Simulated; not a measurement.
# Where Zn_C puts its levels in the gap of C (Fd-3m)

Charge states of Zn_C in C (Fd-3m), set against the band edges. Model: a cell of 128 host atoms with 1 C taken out and 1 Zn put in.

Calculated with an electronic-structure code; place-levels on PBEsol runs: charge-transition levels and formation energies with image-charge correction and potential alignment at the atomic sites; PAW set soft_1.

Experimental background.

“Enhanced Electron Emission Performance and Air‐Surface Stability in ScO‐Terminated Diamond for Thermionic Energy Converters” (2024, pmc:11600692) quotes from earlier work for C, diamond (bulk crystal): band gap (experimental band gap used as input) 5.47 eV [Literature experimental gap used as input, no source or temperature given; indirect gap …].

Report form: the programs' logs are mostly left out.

### Step 1. Set-up

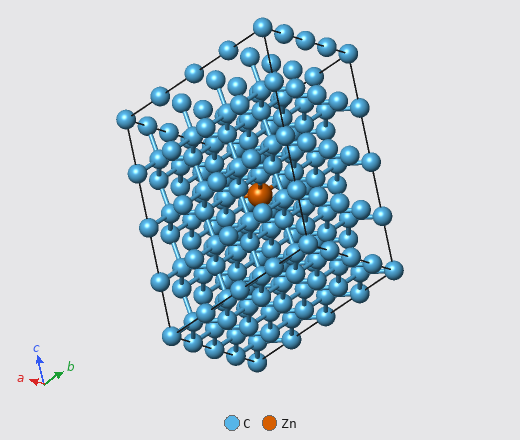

Start, viewed slightly off an axis; carbon blue, zinc orange. Bonds to atoms that aren't drawn are left out. Some periodic images of atoms are drawn too.

The cell holds 128 atoms: 127 C and 1 Zn. Cell: a = 10.052 Å, b = 10.052 Å, c = 10.052 Å, α = 60.0°, β = 60.0°, γ = 60.0°. It derives from C (space group Fd-3m). Nearest the centre at fractional (0.500, 0.500, 0.500): Zn85 at 0.00 Å, C86 at 1.54 Å, C54 at 1.54 Å, C78 at 1.54 Å, C84 at 1.54 Å, C53 at 2.51 Å, C55 at 2.51 Å, C83 at 2.51 Å.

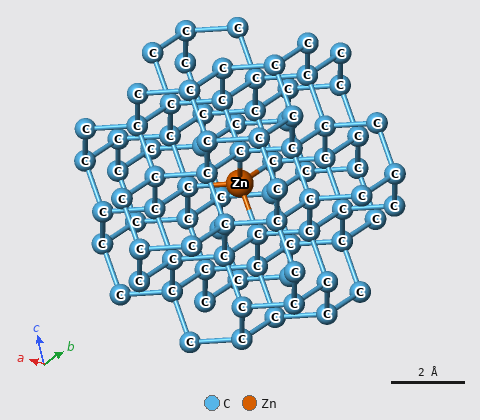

The atoms within 5 Å of the centre.

The host's dielectric constants go in as inputs: 5.87 for the electrons alone, 5.87 with the ions, from a response run on this crystal (DFPT, PBEsol) at that run's own cell.

The cell's shortest repeat is 10.1 Å.

### Step 2. Charge states

A transition level is the Fermi level at which two charge states cost the same, so each charge needs its own total energy, at its own relaxed structure.

Each atom starts 0.05 Å or so off its site in a random direction: a symmetric start keeps its symmetry, and would miss off-centre moves and Jahn–Teller distortions. Forces are taken at one point at (¼, ¼, ¼). The cell holds 2 electrons more than the neutral one, with a uniform background that keeps it neutral on the whole.

The sampling was tested on the host first: at the k-points planned (1x1x1 shifted 0.25 0.25 0.25) its energy lies 0.034 eV an atom from the dense-mesh value, so the final energies take a denser sampling.

One of the inputs; charge, spin and start change from state to state.

Contents of qm2.relax/input.yaml:

```yaml
crystal:
  lattice:
    - [0.0, 1.77688093, 1.77688093]
    - [1.77688093, 0.0, 1.77688093]
    - [1.77688093, 1.77688093, 0.0]
  atoms:
    - { symbol: C, position: [0.0, 0.0, 0.0] }
    - { symbol: C, position: [0.25, 0.25, 0.25] }
  supercell: [4, 4, 4]
  defects: [{ substitution: { at: 84, symbol: Zn } }]
total_charge: -2
basis:
  ecutwfc: 420
  xc_grid: 2
hamiltonian:
  xc: pbesol
  pseudopotentials: { kind: paw, paw: { folder: soft_1 }, xc_functional: pbe }
kpoints:
  mp_grid: { grid: [1, 1, 1], shift: [0.25, 0.25, 0.25] }
scf:
  occupations: { method: fixed }
  max_iter: 80
output:
  forces: true
  charged_corrections: { epsilon: 5.87, static_epsilon: 5.87 }
relax:
  f_tol: 0.02
  max_steps: 80
  random_displacement: { amplitude: 0.05, seed: 9095 }
checkpoint:
  write: "../qm2.relax.run"
  compress: false
  write_wavefunctions: true
  write_every: 100000
```

Started as:

```bash
$ dft run input.yaml --threads 4 --pin off --max-ram 15073MiB --backend cpu --events-out ev --progress --plain --runs-dir out
```

Defect states can disperse in a cell of this size, so the energy is taken again at a 2×2×2 shifted mesh, on the relaxed structure.

The run of this state that the levels use, under PBEsol:

Contents of qm2.point/input.yaml:

```yaml
crystal:
  checkpoint: "../qm2.relax.run"
  host: checkpoint
total_charge: -2
basis:
  ecutwfc: 420
  xc_grid: 2
hamiltonian:
  xc: pbesol
  pseudopotentials: { kind: paw, paw: { folder: soft_1 }, xc_functional: pbe }
kpoints:
  mp_grid: { grid: [2, 2, 2], shift: [0.5, 0.5, 0.5] }
scf:
  occupations: { method: fermi_dirac, width: 0.01 }
  max_iter: 80
output:
  forces: true
  eigenvalues: true
  charged_corrections:
    epsilon: 5.87
    static_epsilon: 5.87
    defect_position: [0.5, 0.5, 0.5]
  eigenstates: { localisation: true }
  populations: true
checkpoint:
  read: "../qm2.relax.run"
  write: "../qm2.point.run"
  compress: false
  write_wavefunctions: false
  write_every: 100000
```

Relaxations under PBEsol at one point at (¼, ¼, ¼); times on 4 threads of Arm Neoverse V1, shared host:

| charge | moment (μB) | occupations | outcome | steps | largest displacement against the far atoms (Å) | time |
| --- | --- | --- | --- | --- | --- | --- |
| −2 | 0 | fixed | converged | 6 | 0.25 | 94 s |
| −1 | 1 | fixed | converged | 10 | 0.25 | 5.9 min |
| 0 | 0 | fixed | converged | 9 | 0.26 | 2.8 min |
| 0 | 2 | fixed | converged | 8 | 0.26 | 4.9 min |
| +1 | 1 | fixed | converged | 8 | 0.28 | 6.4 min |
| +1 | 3 | fixed | converged | 6 | 0.27 | 3.6 min |

Single points under PBEsol at a 2×2×2 shifted mesh; times on 4 threads of Arm Neoverse V1, shared host:

| charge | moment (μB) | occupations | outcome | time |
| --- | --- | --- | --- | --- |
| −2 | 0 | fermi-dirac | converged | 87 s |
| −1 | 1 | fermi-dirac | converged | 5.2 min |
| 0 | 0 | fermi-dirac | converged | 2.2 min |
| 0 | 2 | fermi-dirac | converged | 5.1 min |
| +1 | 1 | fermi-dirac | converged | 5.6 min |
| +1 | 3 | fermi-dirac | converged | 4.7 min |

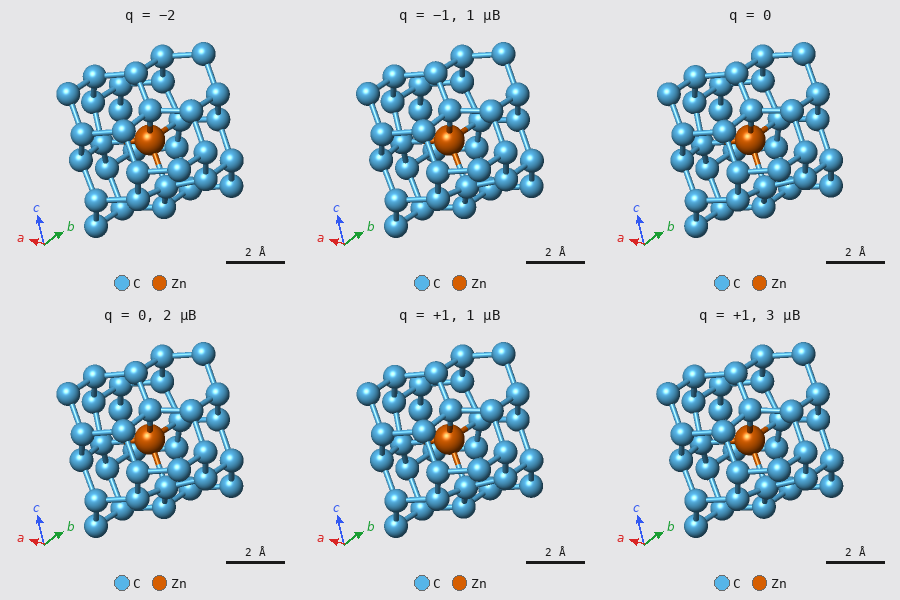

The structures near the centre after relaxation with PBEsol, by charge.

Distances (Å) from Zn85 to the nearest atoms after relaxation with PBEsol:

| charge | moment (μB) | 1. | 2. | 3. | 4. | 5. | 6. |
| --- | --- | --- | --- | --- | --- | --- | --- |
| −2 | 0 | C 1.78 | C 1.78 | C 1.78 | C 1.78 | C 2.55 | C 2.55 |
| −1 | 1 | C 1.77 | C 1.78 | C 1.78 | C 1.81 | C 2.52 | C 2.52 |
| 0 | 0 | C 1.78 | C 1.79 | C 1.79 | C 1.81 | C 2.52 | C 2.52 |
| 0 | 2 | C 1.76 | C 1.81 | C 1.81 | C 1.81 | C 2.53 | C 2.53 |
| +1 | 1 | C 1.77 | C 1.81 | C 1.82 | C 1.82 | C 2.51 | C 2.52 |
| +1 | 3 | C 1.81 | C 1.81 | C 1.81 | C 1.81 | C 2.55 | C 2.55 |

### Step 3. place-levels, PBEsol

A charged cell interacts with its images and the background, and its potential has another zero than the host's. place-levels removes the first by a point-charge model, screened by the static dielectric constant since the ions have relaxed around the charge, and the second by comparing potentials at atoms far from the defect.

The host is a run of the defect-free crystal in the same cutoffs, grids and k-points, so that basis and sampling errors cancel in part in the differences. The host is run in a cell of 2 atoms on a matching mesh. Its band edges are searched through the zone by a band path, so the gap is smaller than, or equal to, that on the mesh. Chemical potentials are energies per atom of C (diamond) and Zn (hcp), run with the same functional and cutoff. Carbon is taken as diamond, which semilocal functionals can put about 0.1 eV an atom over graphite.

Contents of levels.point.yaml:

```yaml
host:
  run: host.point.run
states: [qm2.point.run, qm1_M1.point.run, q0.point.run, q0_M2.point.run, qp1_M1.point.run, qp1_M3.point.run]
geometry_from:
  qm2.point.run: qm2.relax.run
  qm1_M1.point.run: qm1_M1.relax.run
  q0.point.run: q0.relax.run
  q0_M2.point.run: q0_M2.relax.run
  qp1_M1.point.run: qp1_M1.relax.run
  qp1_M3.point.run: qp1_M3.relax.run
  host.point.run: host.relax.run
chemical_potentials:
  C:
    energy: -246.668769
    dataset: "<sha256 of the dataset>"
  Zn:
    energy: -3280.905506
    dataset: "<sha256 of the dataset>"
epsilon: 5.87
static_epsilon: 5.87
vertical:
  - { from: qm2.point.run, to: qm2.point_neutral.run }
  - { from: qm1_M1.point.run, to: qm1_M1.point_neutral.run }
  - { from: qp1_M1.point.run, to: qp1_M1.point_neutral.run }
  - { from: qp1_M3.point.run, to: qp1_M3.point_neutral.run }
```

Started as:

```bash
$ dft place-levels levels.point.yaml -- --threads 4 --pin off --max-ram 15073MiB
```

Run time: 1.1 s. Hardware: 4 threads of Arm Neoverse V1, shared host.

Levels between the charges placed, in eV above the valence top:

|  | gap (eV) | (+1/0) | (0/−1) | (−1/−2) |
| --- | --- | --- | --- | --- |
| PBEsol | 4.02 | 0.39 | 1.49 | 2.69 |

Corrections by state:

| charge | moment (μB) | image terms and alignment (eV) | band filling (eV) | ε used | over the lowest of its charge, as the program ranks them, band filling apart (eV) |
| --- | --- | --- | --- | --- | --- |
| +1 | 1.0 | 0.437 | - | 5.87 | 0.000 |
| 0 | 2.0 | 0.000 | - | - | 0.000 |
| −1 | 1.0 | 0.238 | - | 5.87 | 0.000 |
| −2 | 0.0 | 1.190 | - | 5.87 | 0.000 |
| +1 | 3.0 | 0.455 | - | 5.87 | 0.126 |
| 0 | 0.0 | 0.000 | - | - | 0.051 |

The charged structures listed were also run neutral, and place-levels reads from each pair, by the potential or the spins, how wide the charge is by which they differ; that can be the carrier of either run.

| charge | rms radius (Å) | spread where it is widest against the cell (Å) | wide from (Å) | reading |
| --- | --- | --- | --- | --- |
| +1 | 2.4 | 1.44 | 1.42 | wide |
| −1 | 2.3 | 1.33 | 1.42 | narrow |
| −2 | 2.2 | 1.27 | 1.42 | narrow |

The neutral runs of these pairs need not share the spin of the lowest neutral state, and very wide values only mean spread over the cell.

From the program's caveats on the states, each cut to its opening words:

- charge +1 (1 μB): it parts from the run at its places by a charge that spreads by about 1.4 Å along one vector (1.4 Å or more is wide), by its potential at epsilon 5.87, taken [...]
- charge −2: it parts from the run that its charge is read beside by 2 carriers, of which the mean alone is read, by its potential at epsilon 5.87, taken for that of held [...]
- charge −2: its alignment with the host at atomic sites is doubtful: the mean over the far sites moves by +0.0653 eV from their farther parts to their nearer, more than [...]
- charge +1 (3 μB): its moments are held at its close (magnetization.spin_locking), by a field of 0.053 eV a Bohr magneton, and its energy and levels are of the state that this [...]

Chemical potentials of the elements' reference phases, run alike. Formation energy by charge state (elemental references; gap 4.02 eV):

| charge | at valence top (eV) | at conduction bottom (eV) | correction included (eV) |
| --- | --- | --- | --- |
| +1 | 9.45 | 13.47 | 0.44 |
| 0 | 9.84 | 9.84 | 0.00 |
| −1 | 11.33 | 7.31 | 0.24 |
| −2 | 14.02 | 5.98 | 1.19 |

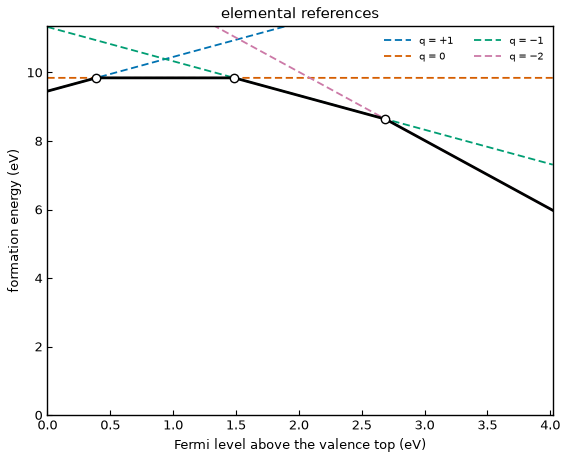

Formation energy against Fermi level; the thick line follows the lowest charge state and circles mark the transition levels.

### Step 4. The same at the relaxations' own k-points

The relaxations' own energies give the levels at their sampling, for comparison.

Contents of levels.relax_mesh.yaml:

```yaml
host:
  run: host.relax.run
states: [qm2.relax.run, qm1_M1.relax.run, q0.relax.run, q0_M2.relax.run, qp1_M1.relax.run, qp1_M3.relax.run]
chemical_potentials:
  C:
    energy: -246.668769
    dataset: "<sha256 of the dataset>"
  Zn:
    energy: -3280.905506
    dataset: "<sha256 of the dataset>"
```

Started as:

```bash
$ dft place-levels levels.relax_mesh.yaml -- --threads 4 --pin off --max-ram 15073MiB
```

Elapsed: 0.34 s, on 4 threads.

Levels between neighbouring charges, in eV above the valence top:

|  | gap (eV) | (+1/0) | (0/−1) | (−1/−2) |
| --- | --- | --- | --- | --- |
| one point at (¼, ¼, ¼) | 4.01 | 0.45 | 1.68 | 2.79 |
| a 2×2×2 shifted mesh | 4.02 | 0.39 | 1.49 | 2.69 |

Going from one point at (¼, ¼, ¼) to a 2×2×2 shifted mesh moves the levels that carry no band-filling term by up to 0.20 eV and formation energies against the elements by up to 0.40 eV.

### Step 5. Outcome

```json
{
 "gap of the host": "4.02 eV (PBEsol)",
 "level (plus 1/0)": "0.39 eV above the valence top",
 "level (0/minus 1)": "1.49 eV above the valence top",
 "level (minus 1/minus 2)": "2.69 eV above the valence top",
 "lowest of the charges placed, just above the valence top (0.02 eV)": "+1",
 "lowest of the charges placed, just below the conduction bottom (0.02 eV)": "−2",
 "lowest formation energy at mid-gap of the charges run, elemental references": "9.32 eV"
}
```

Of the charges placed (−2, −1, 0 and +1), the lowest changes at 0.39 eV (+1/0), 1.49 eV (0/−1) and 2.69 eV (−1/−2) above the valence top, in a gap of 4.02 eV. (+1/0) lies nearer to a band edge than the share of the finite-size correction in it (0.44 eV), and that correction holds for a localised charge alone. Charges above +1 and below −2 were not placed, so these runs say nothing of levels that involve them. States placed: +1 at 1 μB and 3 μB; 0 at 2 μB and 0 μB; −1 at 1 μB; −2 at 0 μB. Other spin states or structures, where not listed, weren't placed. Zn is taken at its element; compounds, which aren't counted here, bound the chemical potentials and would shift these formation energies. Going from one point at (¼, ¼, ¼) to a 2×2×2 shifted mesh moves the levels that carry no band-filling term by up to 0.20 eV and formation energies against the elements by up to 0.40 eV. The program doubts the alignment of potentials for at least one state, a sign that the cell is small. What this leaves open: PBEsol makes the gap too small and tends to spread out bound carriers; force components of up to 0.57 eV/Å remain in a run at the final settings.

Calculation against experiment:

```
                             quantity  measured           PBEsol
band gap (least gap of the host) (eV)      5.47  4.02 (-1.45 eV)
```

Measured values from pmc:11600692 (2024).

**Verdict.** The band gap is off by -1.45 eV: a clear miss. Local and semilocal functionals usually give gaps below the measured ones. Zero-point and thermal motion shift the measured gap.

[Logs are printed without paths, hosts, clocks, repeated set-up lines and the standing remarks that a program may print on its own settings, such as how far it seeks lower states.]

[Hosts, paths, dates, database ids (printed as entryN), source tags and the programs' standing remarks are cut or masked in the printed files.]

[Where a table of states has a column of steps, it counts the stored structures, which are thinned; the runs took as many ionic steps or more.]

[A defect's name tells the site on which it was built; relaxed atoms can leave that site.]

[For some hosts the program warned that the k-mesh of the response run may be too coarse for force constants and the static dielectric constant; such warnings are not shown here.]
